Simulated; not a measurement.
# SeS: one candidate of a structure search, part 2 of 3

Aim: relax a trial structure of SeS and see where it ends.

DFT PBE, scalar-relativistic, plane waves, PAW. The steps go on from the part before.

## (3) Rough relaxation on the coarse mesh

input.yaml reads:

```yaml
crystal:
  lattice:
    - [3.49061866, 0.0, 0.0]
    - [-1.74530933, 3.02296506, 0.0]
    - [0.0, 0.0, 16.0]
  atoms:
    - { symbol: Se, position: [0.66666667, 0.33333333, 0.54041394] }
    - { symbol: S, position: [0.33333333, 0.66666667, 0.45958606] }
  periodic: [true, true, false]
basis:
  ecutwfc: 420
kpoints:
  mp_grid: { grid: [6, 6, 1] }
hamiltonian:
  xc: pbe
scf:
  occupations: { method: gaussian, width: 0.1 }
  lower_state_search: "off"
output:
  forces: true
  stress: true
  eigenvalues: true
relax:
  adjacent_minimum: "off"
  f_tol: 0.04
  max_steps: 70
  cell: { stress_2d_tol: 0.16 }
```

The run is started by

```
$ dft run input.yaml --threads 1 --pin off --max-ram 2048MiB --backend cpu --events-out ev --progress --plain --runs-dir out
```

What it wrote:

```text
Warning: crystal.periodic: the lattice vector that does not repeat stood 0.000° off the slab's normal, 16.000 Å along it as the deck builds it. The run solves the slab on a vector along the normal, 26.386 Å long, with every atom where it was (on the deck's vector they left 14.71 Å outside them, and the widest stretch free of ions among them is 1.29 Å). A fractional position that the run reports is one of the run's cell, which starts as this one, and not of the deck's: it goes into a deck with that cell's vectors. The slab on that cell runs as it stands in a deck that lists each atom with its symbol and moment, types crystal.periodic and leaves out crystal.checkpoint, crystal.saddle_side, crystal.structure_sha256, crystal.space_group, crystal.setting, crystal.reduce_to_primitive, crystal.supercell, crystal.defects and each atom's wyckoff. Where those keys changed the vectors of the plane, lay the indices of each lattice_plane and lattice_line anew on these rows. Along the normal they count this vector already. An outside_sphere can name other atoms there (type this run's as sites). In the order of the run's atom list the slab is: crystal.lattice: [[3.49061866, 0.0, 0.0], [-1.74530933, 3.02296506, 0.0], [0.0, -0.0, 26.38649216]]; position: [0.6666666700000001, 0.33333333, 0.3276912667121267]; position: [0.33333333, 0.66666667, 0.2786795954313012];
Warning: the atoms were moved onto the symmetric positions of the space group found under crystal.symmetry.tolerance 1.0e-5 (fractional; no operation is sought that the atoms, as they stand in a round, miss by more than twice it, and no atom is moved by as much as it), and the run uses the moved positions. Before a round's move an operation carried an atom to 3.49e-8 Å from where it should land, the largest such distance. Atom 0 (counting from 0) moved farthest, by 2.02e-8 Å; the longest move in fractions of the cell, of whichever atom, is 4.7e-4 of the tolerance, in 1 round. To run the atoms as typed, lower crystal.symmetry.tolerance until the operations that they miss are no longer found, or set crystal.symmetry.detect: false (a key that needs symmetry detection or time reversal refuses this as the deck is read). The cell that the run holds for the slab and the positions used, fractions of it, in the order of the run's atom list, to be typed as slab_cell_height_set says: crystal.lattice: [[3.490619021141852, 0.0, 0.0], [-1.745309510570926, 3.022964747242014, 0.0], [0.0, 0.0, 26.38649216]]; position: [0.6666666666666667, 0.3333333333333333, 0.3276912667121267]; position: [0.33333333333333337, 0.6666666666666666, 0.2786795954313012]; The lattice was moved too: crystal.lattice misses the space group found at crystal.symmetry.tolerance 1.0e-5 in a digit that the deck types, which is why this is a warning: making the lattice exact moves one of its numbers by a whole unit of that number's last typed decimal, or more. The operation that it misses by the most changes a squared length by the fraction 3.58e-7. The run uses the lattice that is a stretch of the typed one, with no rotation, onto the one that keeps every operation to a double's rounding (on a very oblique basis the stretch itself rounds by more); the deck's lattice vector that moved farthest moved by 3.61e-7 Å. To run the lattice as typed, set crystal.symmetry.tolerance under 3.58e-7, the least fraction by which an operation that the lattice misses changes a squared length (the same key also sets how far an atom may lie from its image, so lowering it can lose operations that the atoms keep only within it), or set crystal.symmetry.detect: false, as for the atoms. crystal.lattice made exact, in Å and degrees: [[3.490619021141852, 0.0, 0.0], [-1.745309510570926, 3.022964747242014, 0.0], [0.0, 0.0, 26.38649216]]. It is of the cell that the run set for the slab: pasted over the deck's crystal.lattice together with the atoms' positions on it (this notice's atoms.positions_frac where the atoms moved, else slab_cell_height_set's deck.positions_frac) it runs the same cell (given as lengths and angles, that cell in the form's own orientation, a rigid turn of the misfit's size from the one run here, for which a checkpoint.post_process_only pass over this run's state can be refused: where this run relaxes nothing, give such a pass this deck's own crystal.lattice, as typed; behind a relaxation, as crystal.lattice, the state's own cell, identity.cell in its checkpoint.json), and a matrix so pasted ends this notice, except on a very skew basis of the lattice, where the rounding of the pasted numbers themselves can read as a misfit: the cell is then moved again, and that move is told again. The lattice as run is in this notice's lattice.as_run_ang field (Run.prep()["deck_notices"] in Python, the deck_notice line of an events file, deck_notices of dft run --dry-run=json, or deck_notices in record.json in the deck's checkpoint.write directory).
Warning: RAYON_NUM_THREADS=1 ignored (pool sized by the plan → 1); use --threads N
crystal.periodic: the lattice vector that does not repeat stood 0.000° off the slab's normal, 16.000 Å along it as the deck builds it. The run solves the slab on a vector along the normal, 26.386 Å long, with every atom where it was (on the deck's vector they left 14.71 Å outside them, and the widest stretch free of ions among them is 1.29 Å). A fractional position that the run reports is one of the run's cell, which starts as this one, and not of the deck's: it goes into a deck with that cell's vectors. The slab on that cell runs as it stands in a deck that lists each atom with its symbol and moment, types crystal.periodic and leaves out crystal.checkpoint, crystal.saddle_side, crystal.structure_sha256, crystal.space_group, crystal.setting, crystal.reduce_to_primitive, crystal.supercell, crystal.defects and each atom's wyckoff. Where those keys changed the vectors of the plane, lay the indices of each lattice_plane and lattice_line anew on these rows. Along the normal they count this vector already. An outside_sphere can name other atoms there (type this run's as sites). In the order of the run's atom list the slab is: crystal.lattice: [[3.49061866, 0.0, 0.0], [-1.74530933, 3.02296506, 0.0], [0.0, -0.0, 26.38649216]]; position: [0.6666666700000001, 0.33333333, 0.3276912667121267]; position: [0.33333333, 0.66666667, 0.2786795954313012];
Engine: dft, aarch64-unknown-linux-gnu
Pseudopotentials: kind: paw
Pseudopotential: Se, paw, valence charge 16, recommended cutoff 420 eV (normal), Se.paw
Pseudopotential: S, paw, valence charge 6, recommended cutoff 420 eV (normal), S.paw
Functional definition: PBE
  parameter kappa = 0.804
  parameter beta = 0.06672455060314922
  exchange = pbe_x(kappa = kappa, mu = beta*pi^2/3)
  correlation = pbe_c(beta = beta)
Crystal: 2 atoms, lattice volume = 278.431 Å³
Basis set: ecut = 420 eV, 5423 PW (Γ), exchange–correlation on 48×48×360 points (8 copies of the dense FFT grid, shifted against one another)
Bands: 15, of which v1, the nominal top of the filled ones, is band 11 counted from 1 (10 counted from 0)
Symmetry: 6 space group operations
Space group: P3m1 (ITA 156), of the structure as read, at distance tolerance 6.5e-5 Å
k-points: 7 of 36 (time reversal used)
Non-local potential: Se, projectors of the file, l = 0: 2, l = 1: 2, l = 2: 3, l = 3: 1
Non-local potential: S, projectors of the file, l = 0: 2, l = 1: 2, l = 2: 2
PAW form: soft (Blöchl's): semilocal exchange-correlation on the pseudo side does not see the compensation charge
PAW one-centre angular grid: Se, 590 points (default); XC on 64 Gauss nodes
PAW one-centre angular grid: S, 110 points (default); XC on 64 Gauss nodes
Initial density: superposition of atomic densities (neutral atoms: chi_scale 0, normalization atom), corrected by the library's trained network
Initial wavefunctions: pseudopotential atomic-orbital guess
Functional: x = pbe(κ = 0.804, μ = 0.2195149727645171), c = pbe(β = 0.06672455060314922)
SCF iter   1: F=—  HF=-6369.268525 eV  |F-HF|=—  |Δ(HF+E_count)|=         —  Δρ=5.12e-3  dr2=1.57e-1  ethr=1.77e-3  ⟨swp⟩=10.4  Hψ=815  notcnv=0
preconditioner: auto → LDOS  [insulator: Δε(μ)=0.275 eV  Ē_g=10.135 eV  σ=0.100 eV  W_gap=0.93  n_scr=14 (ndim 8)  ℏωp=7.6 eV  f_vac=0.789  D(μ)=0.45/eV (n_scr^D=4)  ε∞_Penn≈1.6  β→1.0]
SCF iter   2: F=—  HF=-6369.260658 eV  |F-HF|=—  |Δ(HF+E_count)|=   7.87e-3  Δρ=4.79e-3  dr2=9.67e-2  ethr=7.15e-4  ⟨swp⟩=4.0  Hψ=318  notcnv=0
SCF iter   3: F=—  HF=-6369.232042 eV  |F-HF|=—  |Δ(HF+E_count)|=   2.86e-2  Δρ=5.32e-4  dr2=1.36e-3  ethr=4.40e-4  ⟨swp⟩=2.9  Hψ=181  notcnv=0
SCF iter   4: F=—  HF=-6369.232173 eV  |F-HF|=—  |Δ(HF+E_count)|=   1.31e-4  Δρ=1.65e-4  dr2=1.22e-4  ethr=6.16e-6  ⟨swp⟩=3.0  Hψ=228  notcnv=0
SCF iter   5: F=—  HF=-6369.232199 eV  |F-HF|=—  |Δ(HF+E_count)|=   2.65e-5  Δρ=6.54e-5  dr2=1.68e-5  ethr=5.55e-7  ⟨swp⟩=3.0  Hψ=177  notcnv=0
SCF iter   6: F=—  HF=-6369.232197 eV  |F-HF|=—  |Δ(HF+E_count)|=   1.46e-6  Δρ=1.60e-5  dr2=1.05e-6  ethr=7.64e-8  ⟨swp⟩=2.4  Hψ=146  notcnv=0
SCF iter   7: F=-6369.232198 eV  HF=-6369.232198 eV  |F-HF|=1.78e-7  |Δ(HF+E_count)|=   6.79e-7  Δρ=3.55e-6  dr2=2.94e-8  ethr=4.55e-10  ⟨swp⟩=13.0  Hψ=683  notcnv=0
SCF 1 converged in 7 iterations: F = -6369.232198 eV  dr2 = 2.94e-8
relax step   1: F+E_penalty+E_count = -6369.23219835 eV  Δ(F+E_penalty+E_count) = +0.000e0 eV  max|allowed force component| = 1.390e0 eV/Å  Δτ_max = 0.0000 Å  P = +1.269 N/m  Ω = 278.431 Å³  fix = [c, alpha, beta]  reactions: c +0.000 N/m  (7 SCF iters, dr2 threshold 1.00e-7 eV, accepted)
Crystal: 2 atoms, lattice volume = 271.049 Å³
Basis set: ecut = 420 eV, 5285 PW (Γ), exchange–correlation on 48×48×360 points (8 copies of the dense FFT grid, shifted against one another)
Initial density: handed on by an earlier stage of this run
Initial wavefunctions: those handed on with the density
iter 1 solved again at ethr=6.59e-5 eV; its pass at ethr=3.10e-3 eV (dr2=1.45e-2 eV) is discarded
SCF iter   1: F=—  HF=-6369.413112 eV  |F-HF|=—  |Δ(HF+E_count)|=         —  Δρ=2.29e-3  dr2=1.48e-2  ethr=6.59e-5  ⟨swp⟩=2.0  Hψ=825  notcnv=0
preconditioner: auto → none  [insulator: Δε(μ)=0.391 eV  Ē_g=10.339 eV  σ=0.100 eV  W_gap=0.99  n_scr=14 (ndim 8)  ℏωp=7.8 eV  f_vac=0.785  D(μ)=0.06/eV (n_scr^D=0)  ε∞_Penn≈1.6]
SCF iter   2: F=—  HF=-6369.412746 eV  |F-HF|=—  |Δ(HF+E_count)|=   3.66e-4  Δρ=1.58e-3  dr2=3.56e-2  ethr=6.59e-5  ⟨swp⟩=2.0  Hψ=160  notcnv=0  recentre
SCF iter   3: F=—  HF=-6369.412513 eV  |F-HF|=—  |Δ(HF+E_count)|=   2.33e-4  Δρ=1.54e-3  dr2=2.94e-2  ethr=6.59e-5  ⟨swp⟩=2.0  Hψ=150  notcnv=0
SCF iter   4: F=—  HF=-6369.408901 eV  |F-HF|=—  |Δ(HF+E_count)|=   3.61e-3  Δρ=2.40e-4  dr2=1.03e-4  ethr=6.59e-5  ⟨swp⟩=2.0  Hψ=134  notcnv=0
SCF iter   5: F=—  HF=-6369.409040 eV  |F-HF|=—  |Δ(HF+E_count)|=   1.39e-4  Δρ=1.33e-4  dr2=7.16e-5  ethr=4.69e-7  ⟨swp⟩=2.3  Hψ=200  notcnv=0
SCF iter   6: F=—  HF=-6369.409026 eV  |F-HF|=—  |Δ(HF+E_count)|=   1.48e-5  Δρ=6.12e-5  dr2=9.11e-6  ethr=3.25e-7  ⟨swp⟩=2.1  Hψ=183  notcnv=0
SCF iter   7: F=—  HF=-6369.409022 eV  |F-HF|=—  |Δ(HF+E_count)|=   3.09e-6  Δρ=2.92e-5  dr2=2.50e-6  ethr=4.14e-8  ⟨swp⟩=2.3  Hψ=185  notcnv=0
SCF iter   8: F=-6369.409021 eV  HF=-6369.409021 eV  |F-HF|=7.76e-8  |Δ(HF+E_count)|=   1.07e-6  Δρ=4.59e-6  dr2=9.25e-8  ethr=9.09e-10  ⟨swp⟩=8.3  Hψ=646  notcnv=0
SCF 2 converged in 8 iterations: F = -6369.409021 eV  dr2 = 9.25e-8
relax step   2: F+E_penalty+E_count = -6369.40902135 eV  Δ(F+E_penalty+E_count) = -1.768e-1 eV  max|allowed force component| = 5.621e-1 eV/Å  Δτ_max = 0.0846 Å  P = -0.819 N/m  Ω = 271.049 Å³  energy of the carried Pulay correction = +5.954e-5 eV  fix = [c, alpha, beta]  reactions: c -0.000 N/m  (8 SCF iters, dr2 threshold 2.00e-7 eV, accepted)
Crystal: 2 atoms, lattice volume = 244.725 Å³
Basis set: ecut = 420 eV, 4901 PW (Γ), exchange–correlation on 48×48×360 points (8 copies of the dense FFT grid, shifted against one another)
iter 1 solved again at ethr=3.59e-4 eV; its pass at ethr=3.10e-3 eV (dr2=7.90e-2 eV) is discarded
SCF iter   1: F=—  HF=-6369.454641 eV  |F-HF|=—  |Δ(HF+E_count)|=         —  Δρ=3.43e-3  dr2=8.08e-2  ethr=3.59e-4  ⟨swp⟩=1.6  Hψ=905  notcnv=0
preconditioner: auto → LDOS  [metal: Δε(μ)=0.105 eV  Ē_g=10.157 eV  σ=0.100 eV  W_gap=0.46  n_scr=14 (ndim 8)  ℏωp=8.2 eV  f_vac=0.775  D(μ)=2.06/eV (n_scr^D=10)  β→1.0]
SCF iter   2: F=—  HF=-6369.439854 eV  |F-HF|=—  |Δ(HF+E_count)|=   1.48e-2  Δρ=1.52e-3  dr2=7.54e-3  ethr=3.59e-4  ⟨swp⟩=2.6  Hψ=174  notcnv=0
SCF iter   3: F=—  HF=-6369.440307 eV  |F-HF|=—  |Δ(HF+E_count)|=   4.53e-4  Δρ=5.80e-4  dr2=4.92e-3  ethr=3.43e-5  ⟨swp⟩=3.0  Hψ=214  notcnv=0
SCF iter   4: F=—  HF=-6369.439676 eV  |F-HF|=—  |Δ(HF+E_count)|=   6.31e-4  Δρ=1.41e-4  dr2=2.26e-4  ethr=2.24e-5  ⟨swp⟩=2.4  Hψ=145  notcnv=0
SCF iter   5: F=—  HF=-6369.439678 eV  |F-HF|=—  |Δ(HF+E_count)|=   2.17e-6  Δρ=4.71e-5  dr2=8.73e-6  ethr=1.03e-6  ⟨swp⟩=2.1  Hψ=137  notcnv=0
SCF iter   6: F=—  HF=-6369.439661 eV  |F-HF|=—  |Δ(HF+E_count)|=   1.73e-5  Δρ=1.28e-5  dr2=2.09e-6  ethr=3.97e-8  ⟨swp⟩=3.4  Hψ=206  notcnv=0
SCF iter   7: F=—  HF=-6369.439661 eV  |F-HF|=—  |Δ(HF+E_count)|=   3.78e-9  Δρ=6.20e-6  dr2=2.63e-7  ethr=9.51e-9  ⟨swp⟩=2.9  Hψ=187  notcnv=0
SCF iter   8: F=-6369.439661 eV  HF=-6369.439661 eV  |F-HF|=2.79e-8  |Δ(HF+E_count)|=  6.00e-11  Δρ=1.76e-6  dr2=2.00e-8  ethr=9.09e-10  ⟨swp⟩=11.0  Hψ=597  notcnv=0
SCF 3 converged in 8 iterations: F = -6369.439661 eV  dr2 = 2.00e-8
relax step   3: F+E_penalty+E_count = -6369.43966118 eV  Δ(F+E_penalty+E_count) = -3.064e-2 eV  max|allowed force component| = 1.019e0 eV/Å  Δτ_max = 0.1410 Å  P = -0.602 N/m  Ω = 244.725 Å³  energy of the carried Pulay correction = +2.856e-4 eV  fix = [c, alpha, beta]  reactions: c -0.000 N/m  (8 SCF iters, dr2 threshold 2.00e-7 eV, accepted)
[... 16 lines left out ...]
relax step   4: F+E_penalty+E_count = -6369.47757255 eV  Δ(F+E_penalty+E_count) = -3.791e-2 eV  max|allowed force component| = 1.196e-1 eV/Å  Δτ_max = 0.0771 Å  P = -1.017 N/m  Ω = 256.398 Å³  energy of the carried Pulay correction = +1.826e-4 eV  fix = [c, alpha, beta]  reactions: c -0.000 N/m  (9 SCF iters, dr2 threshold 2.00e-7 eV, accepted)
[... 15 lines left out ...]
relax step   5: F+E_penalty+E_count = -6369.49450649 eV  Δ(F+E_penalty+E_count) = -1.693e-2 eV  max|allowed force component| = 1.084e-1 eV/Å  Δτ_max = 0.0118 Å  P = -0.565 N/m  Ω = 249.414 Å³  energy of the carried Pulay correction = +2.437e-4 eV  fix = [c, alpha, beta]  reactions: c -0.000 N/m  (8 SCF iters, dr2 threshold 2.00e-7 eV, accepted)
[... 11 lines left out ...]
relax step   6: F+E_penalty+E_count = -6369.49317755 eV  Δ(F+E_penalty+E_count) = +1.329e-3 eV  max|allowed force component| = 1.649e-1 eV/Å  Δτ_max = 0.0217 Å  P = +0.692 N/m  Ω = 239.248 Å³  energy of the carried Pulay correction = +3.355e-4 eV  fix = [c, alpha, beta]  (6 SCF iters, dr2 threshold 2.00e-7 eV, rejected (line search))
[... 13 lines left out ...]
relax step   7: F+E_penalty+E_count = -6369.49914009 eV  Δ(F+E_penalty+E_count) = -4.634e-3 eV  max|allowed force component| = 9.215e-3 eV/Å  Δτ_max = 0.0105 Å  P = +0.011 N/m  Ω = 244.305 Å³  energy of the carried Pulay correction = +2.894e-4 eV  fix = [c, alpha, beta]  reactions: c +0.000 N/m  (8 SCF iters, accepted)
Initial wavefunctions: pseudopotential atomic-orbital guess (no wavefunctions were taken with the density)
iter 1 solved again at ethr=2.03e-6 eV; its pass at ethr=3.10e-3 eV (dr2=4.47e-4 eV) is discarded
SCF iter   1: F=—  HF=-6369.498859 eV  |F-HF|=—  |Δ(HF+E_count)|=         —  Δρ=2.24e-5  dr2=1.36e-7  ethr=2.03e-6  ⟨swp⟩=4.9  Hψ=1224  notcnv=0
eigensolver tolerance schedule: the retry pair's looser diagonalisation over-reported the residual by 3273.33 of it (diagonalisation noise at an unbounded share of the residual, at the tolerance the schedule requests for it); recorded, not acted on — ethr = c·dr2/N_el stays at c = 1.0e-1
preconditioner: auto → LDOS  [metal: Δε(μ)=0.098 eV  Ē_g=10.342 eV  σ=0.100 eV  W_gap=0.42  n_scr=14 (ndim 8)  ℏωp=8.2 eV  f_vac=0.782  D(μ)=1.67/eV (n_scr^D=8)  β→1.0]
SCF iter   2: F=—  HF=-6369.498859 eV  |F-HF|=—  |Δ(HF+E_count)|=   5.94e-7  Δρ=5.58e-6  dr2=2.04e-7  ethr=6.20e-10  ⟨swp⟩=4.6  Hψ=283  notcnv=0
SCF iter   3: F=—  HF=-6369.498858 eV  |F-HF|=—  |Δ(HF+E_count)|=   2.58e-7  Δρ=2.19e-6  dr2=1.48e-8  ethr=6.20e-10  ⟨swp⟩=2.3  Hψ=189  notcnv=0
SCF iter   4: F=—  HF=-6369.498859 eV  |F-HF|=—  |Δ(HF+E_count)|=   1.03e-8  Δρ=4.50e-7  dr2=7.41e-10  ethr=6.71e-11  ⟨swp⟩=2.9  Hψ=202  notcnv=0
SCF iter   5: F=-6369.498859 eV  HF=-6369.498859 eV  |F-HF|=3.46e-10  |Δ(HF+E_count)|=   1.36e-9  Δρ=1.12e-7  dr2=2.54e-11  ethr=1.00e-12  ⟨swp⟩=11.9  Hψ=610  notcnv=0
SCF 8 converged in 5 iterations: F = -6369.498859 eV  dr2 = 2.54e-11
relax step   8: F+E_penalty+E_count = -6369.49885851 eV  Δ(F+E_penalty+E_count) = +2.816e-4 eV  max|allowed force component| = 9.146e-3 eV/Å  Δτ_max = 0.0000 Å  P = +0.011 N/m  Ω = 244.305 Å³  fix = [c, alpha, beta]  reactions: c +0.000 N/m  stress off target by 1.13e-2 N/m on what of the cell is left free  SCF on the basis re-selected at this cell (its energy is not comparable with the rows above)  (5 SCF iters)
basis re-selected at this cell: Δ(F+E_penalty+E_count) = +2.816e-4 eV, ΔP = +0.000 N/m vs the last step (what re-selecting the basis moved, of the pressure what is left beyond the Pulay correction that the steps carried, after the strain that the cell walked since its last selection, with what the two solves' SCF thresholds leave and, on support functions, any second-order correction that the steps lacked; it is no measure of the basis error at this ecutwfc). This SCF's stress stands 1.13e-2 N/m from its target on what of the cell is left free (relax.cell.stress_2d_tol is 1.60e-1 N/m) and its largest allowed force component is 9.15e-3 eV/Å (relax.f_tol is 4.00e-2 eV/Å): within both
SCF converged after 5 iterations
Free energy (F): -6369.498859 eV
Harris-Foulkes:  -6369.498859 eV  (|F-HF|=3.46e-10)
Internal energy: -6369.490525 eV  (E = F + TS)
E sigma→0 (E₀):  -6369.494692 eV
Entropy (-TS):   -0.008334 eV (-4.167 meV/atom)
Fermi energy:    -4.693218 eV
--- Per-component energies (eV) ---
  E_band       = -676.765090
  E_kinetic    = 220.874584
  E_local      = -28917.273201  (includes V_loc(G=0)·N_el)
  E_nonlocal   = -564.304821
  E_hartree    = 14277.552133
  E_xc         = -198.793965
  E_vxc        = -182.267400  (∫ρ·V_xc dr)
  E_paw        = -2512.933436  (= ΣΔE_a)
  E_vpaw       = 211.102249  (= ΣTr[D̂ρ^β])
  E_aug_tail   = -0.000609  (compensation charges beyond the density's cutoff)
  E_ewald      = 11325.388790
  E_smearing   = -0.008334  (= −TS)
  E_closure    = 0.000000  (closes the sum)
  Σ components = -6369.498859   (vs F -6369.498859, Δ=0.00e0)
--- Forces (eV/Å), atoms counted from 1 ---
  atom   1  Se     0.00000000    -0.00000000    -0.00914586
  atom   2  S      0.00000000     0.00000000     0.00914551
  max |Σ_I F_I| component: 3.46e-7 eV/Å
--- 2D stress c σ (N/m, compression-positive) ---
        0.011255      -0.000000      -0.000000
       -0.000000       0.011255      -0.000000
       -0.000000      -0.000000       0.000000
  P = ½ c Tr σ = 0.0113 N/m
--- Band table (eV; the first three rows and the last of 7) ---
  k-point 0: bands = ["-53.8432", "-53.8285", "-53.8285", "-53.7995", "-53.7995", "-21.4819", "-16.4648", "-8.8813", "-6.2843", "-6.2843", "-4.4268", "-3.5242", "-3.5242", "-0.8041", "-0.1650"]
  k-point 1: bands = ["-53.8427", "-53.8289", "-53.8286", "-53.7994", "-53.7984", "-21.0795", "-16.3343", "-8.6935", "-8.5486", "-6.9259", "-4.7914", "-3.3335", "-3.1494", "-0.2908", "0.3283"]
  k-point 2: bands = ["-53.8416", "-53.8297", "-53.8288", "-53.7994", "-53.7962", "-19.9635", "-16.4192", "-10.7449", "-8.7537", "-7.8096", "-5.8786", "-3.5418", "-3.4103", "0.5481", "1.0459"]
  k-point 6: bands = ["-53.8407", "-53.8297", "-53.8296", "-53.7971", "-53.7969", "-18.0408", "-17.6155", "-10.9786", "-9.7185", "-9.6183", "-6.0435", "-3.9372", "-3.5657", "2.4872", "4.0252"]
--- Relaxed structure (7 steps of the walk, 6 accepted, 1 SCFs on fresh bases) ---
  F+E_penalty+E_count = -6369.49885851 eV   max|allowed force component| = 9.146e-3 eV/Å   (the final SCF, on the basis selected at the relaxed cell)
  cell:  # Å, volume = 244.3047 Å³
    - [3.2697141723840084, -2.7454019518367973e-33, 1.7315691287991955e-83]
    - [-1.6348570861920042, 2.8316555363985625, 2.7154238913341428e-83]
    - [1.3089378979723736e-82, 3.1259222895919165e-82, 26.38649216]
  atoms:
    - { symbol: Se, position: [0.6666666666666667, 0.3333333333333333, 0.33416700358345813] }
    - { symbol: S, position: [0.33333333333333337, 0.6666666666666666, 0.27220385855996976] }
```

It took 30 s on 1 thread of Arm Neoverse V1, shared host; peak memory 0.4 GiB.

The steps of the relaxation:

```
step  energy from step 1 (eV/cell)  largest force component (eV/Å)  area (Å²)
   1                        0.0000                          1.3902     10.552
   2                       -0.1768                          0.5621     10.272
   3                       -0.2075                          1.0188      9.275
   4                       -0.2454                          0.1196      9.717
   5                       -0.2623                          0.1084      9.452
   6                       -0.2610                          0.1649      9.067
   7                       -0.2669                          0.0092      9.259
   8                       -0.2667                          0.0091      9.259
```

Step 1 is the start. The plane-wave basis is chosen anew at step 8, where the geometry repeats and the energy can jump. Not accepted: step 6. The program itself set the box along c to 26.4 Å, to cut off the images.

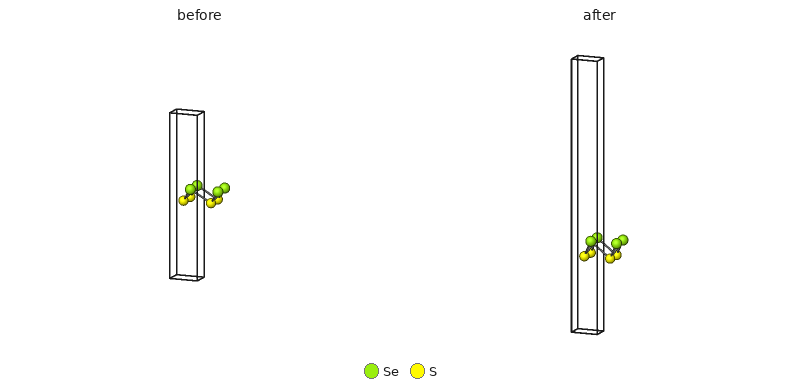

The sheet before (left) and after (right) the relaxation, at one scale.

```
                                               before          after
                                 a (Å)          3.491          3.270
                                 b (Å)          3.491          3.270
                                 γ (°)          120.0          120.0
                        area (Å²/atom)           5.28           4.63
thickness between outermost nuclei (Å)           1.29           1.63
                 shortest distance (Å)          2.395          2.497
                           layer group  p3m1 (No. 69)  p3m1 (No. 69)
```

(Continued in part 3 of 3.)
